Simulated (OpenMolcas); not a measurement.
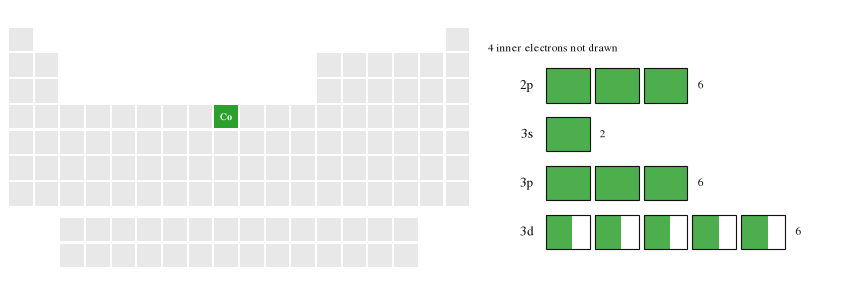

Left, the place of cobalt in the periodic table; right, the outer shells of the leading configuration of the lowest level: a box for each of the 2l + 1 orbitals, shaded by the share of the shell that is filled, with the electron count at the right.

## Co³⁺: multiconfigurational calculation (part 1 of 2)

Co³⁺, among 3 point charges of −2 e at 2.25 Å, trigonal planar (D3h), whose field is part of the energies. Computed at this level: state-averaged CASSCF, active space 6 electrons in the shell 3d, basis ANO-RCC-VDZP, DKH2 scalar Hamiltonian, spin-orbit coupling by RASSI with atomic mean-field integrals (OpenMolcas).

## Input file
```
&GATEWAY
Coord
1

Co 0.0 0.0 0.0
Basis=ANO-RCC-VDZP
Group=NoSym
NoMove
AngMom=0.0 0.0 0.0
AMFI
XField
3 Angstrom 0
2.250000 0.000000 0.000000 -2.000000
-1.125000 1.948557 0.000000 -2.000000
-1.125000 -1.948557 0.000000 -2.000000
&SEWARD
&RASSCF
FileOrb=start.orb
Symmetry=1
Spin=5
nActEl=6 0 0
Inactive=9
Ras2=5
CIRoot=5 5 1
SDav=5
CIMx=300
Iter=120 100
PrWF=0.3
OrbListing=Nothing
MaxOrb=0
>>> COPY $Project.JobIph JOB001
&RASSCF
FileOrb=start.orb
Symmetry=1
Spin=3
nActEl=6 0 0
Inactive=9
Ras2=5
CIRoot=45 45 1
SDav=45
CIMx=300
Iter=120 100
PrWF=0.3
OrbListing=Nothing
MaxOrb=0
>>> COPY $Project.JobIph JOB002
&RASSCF
FileOrb=start.orb
Symmetry=1
Spin=1
nActEl=6 0 0
Inactive=9
Ras2=5
CIRoot=50 50 1
SDav=50
CIMx=300
Iter=120 100
PrWF=0.3
OrbListing=Nothing
MaxOrb=0
>>> COPY $Project.JobIph JOB003
&RASSI
NrOfJobIphs=3 5 45 50
1 2 3 4 5
1 2 3 4 5 6 7 8 9 10 11 12 13 14 15 16 17 18 19 20 21 22 23 24 25 26 27
28 29 30 31 32 33 34 35 36 37 38 39 40 41 42 43 44 45
1 2 3 4 5 6 7 8 9 10 11 12 13 14 15 16 17 18 19 20 21 22 23 24 25 26 27
28 29 30 31 32 33 34 35 36 37 38 39 40 41 42 43 44 45 46 47 48 49 50
IphNames
JOB001
JOB002
JOB003
EJob
SpinOrbit
DIPRint=1.0
SOCoupling=1000.0
Subsets=2
Property=9
'ANGMOM' 1 'ANGMOM' 2 'ANGMOM' 3 'MLTPL  1' 1 'MLTPL  1' 2 'MLTPL  1' 3
'AMFI' 1 'AMFI' 2 'AMFI' 3
SOProperty=3
'ANGMOM' 1 'ANGMOM' 2 'ANGMOM' 3
```

The file start.orb holds starting orbitals from an earlier step. A driver script formed the levels outside the program, from RASSI's spin-orbit matrix and the active-space energies, averaged over the components of each term or state.

Hardware: 1 thread of Arm Neoverse V2, 24 GiB of memory available, shared host.

Command:
```bash
OMP_NUM_THREADS=1 MOLCAS_MEM=1689 MOLCAS_PROJECT=a pymolcas a.inp > a.log  # once for each step of the input, in one work folder
```

## Output (extracts)
```
--- SEWARD ---
Basis set label: CO.ANO-RCC...5S4P2D1F.

      Electronic valence basis set:
      ------------------
      Associated Effective Charge  27.000000 au
      Associated Actual Charge     27.000000 au
      Nuclear Model: Point charge

      Shell  nPrim  nBasis  Cartesian Spherical Contaminant
         s      21       5        X
         p      15       4        X
         d      10       2                 X
         f       6       1                 X
                  Relativistic Douglas-Kroll-Hess integrals:
                    - DKH order of Hamiltonian: 2
                    - DKH order of Properties : 0
                  Atomic mean-field integrals
--- RASSCF ---
Wave function specifications:
      -----------------------------

      Number of closed shell electrons          18
      Number of electrons in active shells       6
      Max number of holes in RAS1 space          0
      Max nr of electrons in RAS3 space          0
      Number of inactive orbitals                9
      Number of active orbitals                  5
      Number of secondary orbitals              20
      Spin quantum number                      2.0
      State symmetry                             1
Orbital specifications:
      -----------------------

      Symmetry species                           1
                                                 a
      Frozen orbitals                            0
      Inactive orbitals                          9
      Active orbitals                            5
      RAS1 orbitals                              0
      RAS2 orbitals                              5
      RAS3 orbitals                              0
      Secondary orbitals                        20
      Deleted orbitals                           0
      Number of basis functions                 34
      Number of CSFs                             5
      Number of root(s) required                 5
      Iter CI   SX   CI       RASSCF       Energy    max ROT     max BLB   max BLB  Level Ln srch  Step   QN
          iter iter root      energy       change     param      element    value   shift minimum  type update
 Nr of preliminary CI iterations:   1
      Total energies have been shifted. Add                -1000.00 au
        1   1    7    0  -393.73941969    0.00E+00  -1.73E-01*  10  23 1  5.03E-01*  0.00   0.00    SX    NO
        2   1    7    0  -394.02466136   -2.85E-01* -7.50E-02    9  22 1  3.55E-01*  0.00   0.00    SX    NO
        3   1    6    0  -394.05567271   -3.10E-02*  5.63E-02    8  21 1 -1.66E-01*  0.00   0.00    SX    NO
        4   1    7    0  -394.06994633   -1.43E-02* -3.82E-02    9  22 1  1.24E-01*  0.00   0.00    SX    NO
        5   1    6    0  -394.07522383   -5.28E-03* -1.49E-02    8  21 1 -8.51E-02*  0.00   0.58    LS   YES
        6   1    5    0  -394.08119131   -5.97E-03* -1.52E-03   12  25 1  4.52E-03*  0.00   1.07    QN   YES
        7   1    5    0  -394.08122579   -3.45E-05*  1.66E-04    9  22 1  5.53E-04*  0.00   1.00    QN   YES
        8   1    4    0  -394.08122594   -1.48E-07*  6.10E-05    9  22 1  7.41E-05   0.00   0.99    QN   YES
        9   1    4    0  -394.08122594   -5.68E-09   1.13E-05    7  20 1 -1.54E-05   0.00   0.84    QN   YES
      Convergence after  9 iterations
       10   1    4    0  -394.08122594   -2.44E-10   1.13E-05    8  10 1 -3.93E-07   0.00   0.84    QN   YES
      Natural orbitals and occupation numbers for root  1
      sym 1:   1.000000   1.000000   2.000000   1.000000   1.000000
      Natural orbitals and occupation numbers for root  2
      sym 1:   1.000000   1.000000   1.000000   2.000000   1.000000
      Natural orbitals and occupation numbers for root  3
      sym 1:   1.000000   2.000000   1.000000   1.000000   1.000000
::    RASSCF root number  1 Total energy:  -1394.09449243
::    RASSCF root number  2 Total energy:  -1394.08899679
::    RASSCF root number  3 Total energy:  -1394.08899679
::    RASSCF root number  4 Total energy:  -1394.06682186
::    RASSCF root number  5 Total energy:  -1394.06682186
--- RASSCF ---
Wave function specifications:
      -----------------------------

      Number of closed shell electrons          18
      Number of electrons in active shells       6
      Max number of holes in RAS1 space          0
      Max nr of electrons in RAS3 space          0
      Number of inactive orbitals                9
      Number of active orbitals                  5
      Number of secondary orbitals              20
      Spin quantum number                      1.0
      State symmetry                             1
Orbital specifications:
      -----------------------

      Symmetry species                           1
                                                 a
      Frozen orbitals                            0
      Inactive orbitals                          9
      Active orbitals                            5
      RAS1 orbitals                              0
      RAS2 orbitals                              5
      RAS3 orbitals                              0
      Secondary orbitals                        20
      Deleted orbitals                           0
      Number of basis functions                 34
      Number of CSFs                            45
      Number of root(s) required                45
      Iter CI   SX   CI       RASSCF       Energy    max ROT     max BLB   max BLB  Level Ln srch  Step   QN
          iter iter root      energy       change     param      element    value   shift minimum  type update
 Nr of preliminary CI iterations:   1
      Total energies have been shifted. Add                -1000.00 au
        1   1    6    0  -393.90210488    0.00E+00   1.02E-02   10  23 1 -2.18E-02*  0.00   0.00    SX    NO
        2   1    6    0  -393.90264311   -5.38E-04*  5.06E-03    8  20 1 -2.12E-02*  0.00   0.00    SX    NO
        3   1    6    0  -393.90277226   -1.29E-04* -3.99E-03    8  20 1  1.26E-02*  0.00   0.00    SX    NO
        4   1    6    0  -393.90283588   -6.36E-05* -2.86E-03    8  20 1 -9.52E-03*  0.00   0.00    SX    NO
        5   1    6    0  -393.90286999   -3.41E-05* -1.20E-03    8  20 1  6.87E-03*  0.00   0.58    LS   YES
        6   1    4    0  -393.90290789   -3.79E-05*  9.72E-06   10  23 1 -3.21E-05   0.00   1.01    QN   YES
        7   1    3    0  -393.90290789   -1.66E-09   4.25E-07    7  22 1 -3.12E-06   0.00   1.03    QN   YES
      Convergence after  7 iterations
        8   1    3    0  -393.90290789   -9.78E-12   4.25E-07    7  22 1 -4.88E-07   0.00   1.03    QN   YES
      Natural orbitals and occupation numbers for root  1
      sym 1:   0.999809   1.500000   1.000000   1.000191   1.500000
      Natural orbitals and occupation numbers for root  2
      sym 1:   1.000191   1.500000   1.000000   0.999809   1.500000
      Natural orbitals and occupation numbers for root  3
      sym 1:   1.066454   1.000064   1.867091   1.066454   0.999936
::    RASSCF root number  1 Total energy:  -1393.97160261
::    RASSCF root number  2 Total energy:  -1393.97160261
::    RASSCF root number  3 Total energy:  -1393.97083305
::    RASSCF root number  4 Total energy:  -1393.97083305
::    RASSCF root number  5 Total energy:  -1393.96985666
::    RASSCF root number  6 Total energy:  -1393.96985496
::    RASSCF root number  7 Total energy:  -1393.96741861
::    RASSCF root number  8 Total energy:  -1393.96741861
::    RASSCF root number  9 Total energy:  -1393.96515588
::    RASSCF root number 10 Total energy:  -1393.96515588
::    RASSCF root number 11 Total energy:  -1393.96454699
::    RASSCF root number 12 Total energy:  -1393.95678253
::    RASSCF root number 13 Total energy:  -1393.95678253
::    RASSCF root number 14 Total energy:  -1393.95601753
::    RASSCF root number 15 Total energy:  -1393.95288037
::    RASSCF root number 16 Total energy:  -1393.95288037
::    RASSCF root number 17 Total energy:  -1393.94790797
::    RASSCF root number 18 Total energy:  -1393.94790797
::    RASSCF root number 19 Total energy:  -1393.94716936
::    RASSCF root number 20 Total energy:  -1393.94714965
::    RASSCF root number 21 Total energy:  -1393.94425798
::    RASSCF root number 22 Total energy:  -1393.93887441
::    RASSCF root number 23 Total energy:  -1393.93490886
::    RASSCF root number 24 Total energy:  -1393.93490886
::    RASSCF root number 25 Total energy:  -1393.93156868
::    RASSCF root number 26 Total energy:  -1393.93156868
::    RASSCF root number 27 Total energy:  -1393.92988589
::    RASSCF root number 28 Total energy:  -1393.92987686
::    RASSCF root number 29 Total energy:  -1393.92759352
::    RASSCF root number 30 Total energy:  -1393.92759352
--- RASSCF ---
Wave function specifications:
      -----------------------------

      Number of closed shell electrons          18
      Number of electrons in active shells       6
      Max number of holes in RAS1 space          0
      Max nr of electrons in RAS3 space          0
      Number of inactive orbitals                9
      Number of active orbitals                  5
      Number of secondary orbitals              20
      Spin quantum number                      0.0
      State symmetry                             1
Orbital specifications:
      -----------------------

      Symmetry species                           1
                                                 a
      Frozen orbitals                            0
      Inactive orbitals                          9
      Active orbitals                            5
      RAS1 orbitals                              0
      RAS2 orbitals                              5
      RAS3 orbitals                              0
      Secondary orbitals                        20
      Deleted orbitals                           0
      Number of basis functions                 34
      Number of CSFs                            50
      Number of root(s) required                50
      Iter CI   SX   CI       RASSCF       Energy    max ROT     max BLB   max BLB  Level Ln srch  Step   QN
          iter iter root      energy       change     param      element    value   shift minimum  type update
 Nr of preliminary CI iterations:   1
      Total energies have been shifted. Add                -1000.00 au
        1   1    6    0  -393.81414991    0.00E+00   4.54E-03   12  25 1 -9.16E-03*  0.00   0.00    SX    NO
        2   1    6    0  -393.81428383   -1.34E-04* -2.44E-03    9  21 1 -1.06E-02*  0.00   0.00    SX    NO
        3   1    6    0  -393.81431577   -3.19E-05* -1.91E-03    8  20 1  6.30E-03*  0.00   0.00    SX    NO
        4   1    5    0  -393.81433178   -1.60E-05* -1.37E-03    9  21 1 -4.79E-03*  0.00   0.00    SX    NO
        5   1    5    0  -393.81434035   -8.57E-06* -5.76E-04    9  21 1  3.47E-03*  0.00   0.58    LS   YES
        6   1    4    0  -393.81435004   -9.69E-06*  3.02E-06   12  25 1 -8.78E-06   0.00   1.00    QN   YES
        7   1    2    0  -393.81435004   -2.20E-10   2.28E-07    7  22 1 -1.98E-06   0.00   1.09    QN   YES
      Convergence after  7 iterations
        8   1    2    0  -393.81435004   -2.73E-12   2.28E-07    9  21 1 -1.01E-07   0.00   1.09    QN   YES
      Natural orbitals and occupation numbers for root  1
      sym 1:   1.000000   1.000000   2.000000   1.000000   1.000000
      Natural orbitals and occupation numbers for root  2
      sym 1:   1.000000   1.000000   2.000000   1.000000   1.000000
      Natural orbitals and occupation numbers for root  3
      sym 1:   0.999647   1.500000   1.000001   1.500000   1.000353
::    RASSCF root number  1 Total energy:  -1393.91998316
::    RASSCF root number  2 Total energy:  -1393.91998315
::    RASSCF root number  3 Total energy:  -1393.91465090
::    RASSCF root number  4 Total energy:  -1393.91465090
::    RASSCF root number  5 Total energy:  -1393.91014369
::    RASSCF root number  6 Total energy:  -1393.91014369
::    RASSCF root number  7 Total energy:  -1393.90790369
::    RASSCF root number  8 Total energy:  -1393.90713121
::    RASSCF root number  9 Total energy:  -1393.90713121
::    RASSCF root number 10 Total energy:  -1393.90688697
::    RASSCF root number 11 Total energy:  -1393.90687206
::    RASSCF root number 12 Total energy:  -1393.90594603
::    RASSCF root number 13 Total energy:  -1393.90594603
::    RASSCF root number 14 Total energy:  -1393.89693550
::    RASSCF root number 15 Total energy:  -1393.89693550
::    RASSCF root number 16 Total energy:  -1393.89675979
::    RASSCF root number 17 Total energy:  -1393.89674523
::    RASSCF root number 18 Total energy:  -1393.89674523
::    RASSCF root number 19 Total energy:  -1393.89512725
::    RASSCF root number 20 Total energy:  -1393.89511049
::    RASSCF root number 21 Total energy:  -1393.89194896
::    RASSCF root number 22 Total energy:  -1393.89194896
::    RASSCF root number 23 Total energy:  -1393.87349844
::    RASSCF root number 24 Total energy:  -1393.86392062
::    RASSCF root number 25 Total energy:  -1393.86392062
::    RASSCF root number 26 Total energy:  -1393.84958564
::    RASSCF root number 27 Total energy:  -1393.84958564
::    RASSCF root number 28 Total energy:  -1393.83707978
::    RASSCF root number 29 Total energy:  -1393.83477145
::    RASSCF root number 30 Total energy:  -1393.83476425
```

(Continued in part 2.) Outcome of the run: converged.

The OpenMolcas run behind this took 19 s of wall time on one thread of Arm Neoverse V2. The machine was shared, so the time is rough.
